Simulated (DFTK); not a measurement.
PtS

Input file:

```
using DFTK
using PseudoPotentialData
using Unitful, UnitfulAtomic
using LinearAlgebra, Printf
include("save.jl")
disable_threading()

# lattice vectors are the columns
lattice = austrip(1u"Å") * [    3.49446173            0.0            0.0;
                      0.0     3.49446173            0.0;
                      0.0            0.0     6.11629389]
symbols   = [:Pt, :Pt, :S, :S]
positions = [[0.0, 0.5, 0.0],
             [0.5, 0.0, 0.5],
             [0.0, 0.0, 0.25],
             [0.0, 0.0, 0.75]]
pseudopotentials = PseudoFamily("dojo.nc.sr.pbesol.v0_4_1.standard.upf")
elements = Dict(s => ElementPsp(s, pseudopotentials) for s in unique(symbols))
atoms    = [elements[s] for s in symbols]

build_model(lattice, positions; symmetries=true) =
    model_DFT(lattice, atoms, positions;
              functionals=PBEsol(),
              temperature=austrip(0.05u"eV"),
              smearing=Smearing.FermiDirac(),
              symmetries)
Ecut  = 42.0  # hartree
kgrid = [8, 8, 5]
tol   = 1e-6
to_GPa = ustrip(uconvert(u"GPa", 1u"hartree/bohr^3"))

model = build_model(lattice, positions)
basis = PlaneWaveBasis(model; Ecut, kgrid)
display(basis)
scfres = self_consistent_field(basis;
                               tol,
                               nbandsalg=AdaptiveBands(model; n_bands_converge=30))
display(scfres.energies)
@printf "Fermi level: %.6f eV\n" ustrip(auconvert(u"eV", something(scfres.εF, NaN)))
forces = compute_forces_cart(scfres)
println("Forces (eV/Å)")
for (s, f) in zip(symbols, forces)
    @printf "%-3s %12.6f %12.6f %12.6f\n" s ustrip.(auconvert.(u"eV/Å", f))...
end
stress = compute_stresses_cart(scfres)
println("Stress (GPa)")
display(round.(stress * to_GPa; digits=4))
println("Levels at the first k-point (eV): ", round.(ustrip.(auconvert.(u"eV", scfres.eigenvalues[1][1:scfres.n_bands_converge])); digits=4))
save_scf!(scfres; forces, stress)
```

Run with:

```sh
julia --threads=1 run.jl
```

Below, planes, directions and counts refer to the conventional cell (a = 3.49 Å, b = 3.49 Å, c = 6.12 Å, α = 90.00°, β = 90.00°, γ = 90.00°).

Space group P4₂/mmc; a structure from a database of computed crystals, not necessarily the ambient phase; computed pressure about −3 GPa in this cell.

The calculation used Kohn-Sham DFT of a periodic cell, PBEsol, dojo.nc.sr.PBEsol.v0_4_1.standard.upf (DFTK 0.8.2).

### Predict the valence pseudo-density between the atoms.

Pt–S (2.32 Å): ρ at the midpoint is about 0.74 e/Å³.

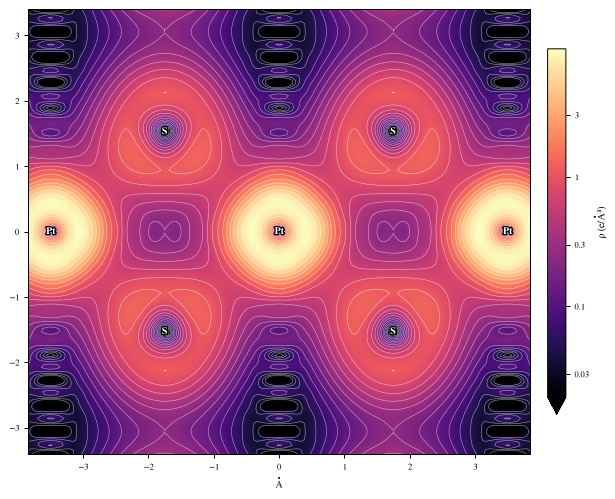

Computed valence pseudo-density on the (010) plane of the conventional cell. 

In a pseudopotential calculation such maps are meaningful between the atoms, not at the nuclei.

Timing: the PBEsol single point behind this (4 atoms in its input) took 20 min of wall time on one thread of AMD EPYC 7571. The host was shared with other jobs, which can slow a run.
